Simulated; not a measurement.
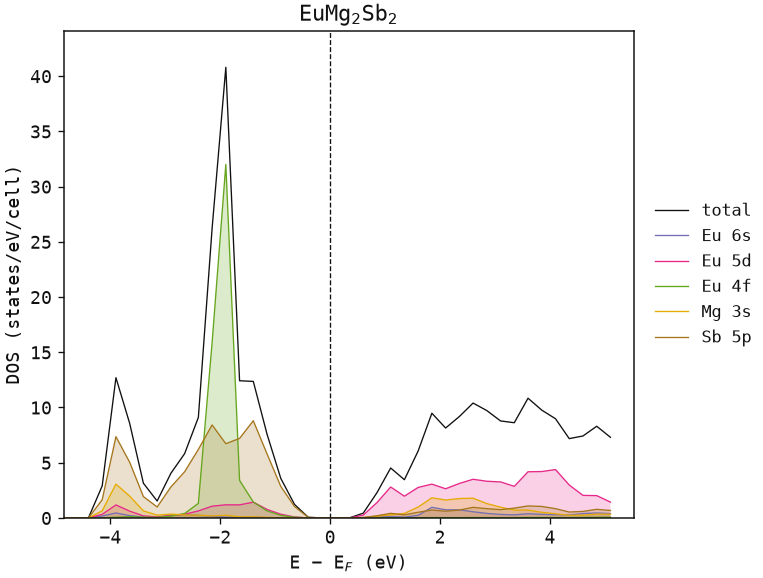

The picture comes from a calculation with the program.

Density of states. Energies are counted from the Fermi level. The partial curves are projected on Löwdin-orthogonalised atomic shells; they sum to less than the total at higher energies, where shells without a projector contribute.

Input of the run:

```
crystal:
  lattice:
    - [4.72116116, 0.0, 7.76703915]
    - [-2.36058058, 4.08864624, 0.0]
    - [4.72116116, 0.0, -7.76703915]
  atoms:
    - { symbol: Mg, position: [0.48205, 0.6667, 0.85125], spin: 0.0 }
    - { symbol: Mg, position: [0.98205, 0.6667, 0.35125], spin: 0.0 }
    - { symbol: Mg, position: [0.01795, 0.3333, 0.64875], spin: 0.0 }
    - { symbol: Mg, position: [0.51795, 0.3333, 0.14875], spin: 0.0 }
    - { symbol: Sb, position: [0.2069, 0.3333, 0.4598], spin: 0.0 }
    - { symbol: Sb, position: [0.7069, 0.3333, 0.9598], spin: 0.0 }
    - { symbol: Sb, position: [0.2931, 0.6667, 0.0402], spin: 0.0 }
    - { symbol: Sb, position: [0.7931, 0.6667, 0.5402], spin: 0.0 }
    - { symbol: Eu, position: [0.0, 0.0, 0.0], spin: 7.0 }
    - { symbol: Eu, position: [0.5, 0.0, 0.5], spin: -7.0 }
kpoints:
  mp_grid: { grid: [3, 5, 3], shift: [0.5, 0.5, 0.5] }
magnetization:
  spin_polarized: true
scf:
  occupations: { method: fermi_dirac }
  lower_state_search: "off"
  max_iter: 200
hamiltonian:
  pseudopotentials: { kind: paw }
  xc: pbe
  hubbard:
    projectors: all-electron-ortho-atomic
    sites: [{ species: Eu, l: f, u_eff: 5.2 }]
basis:
  ecutwfc: 420
  fft_grid_basis: typed
output:
  forces: true
  stress: true
  eigenvalues: true
  bader: true
  populations: true
  elf: true
  write_potential: true
  volumetric_format: npy
  dos:
    e_range: [-12, 8]
    de: 0.05
    projected: { site_lists: { Eu: [Eu], Mg: [Mg], Sb: [Sb] } }
checkpoint:
  read: saved_state
```

Q: Where is the tallest peak in the window, and which states make it?

A: The tallest peak in the window is at −1.9 eV; by projected weight it is Eu 4f (80 %) and Sb 5p (15 %).

Spin-orbit coupling is left out, which matters for Eu and Sb.

Time and hardware: the run behind this (10 atoms in its input) took 2.2 min (wall time) on 2 threads (processor not recorded). The program was a development build.
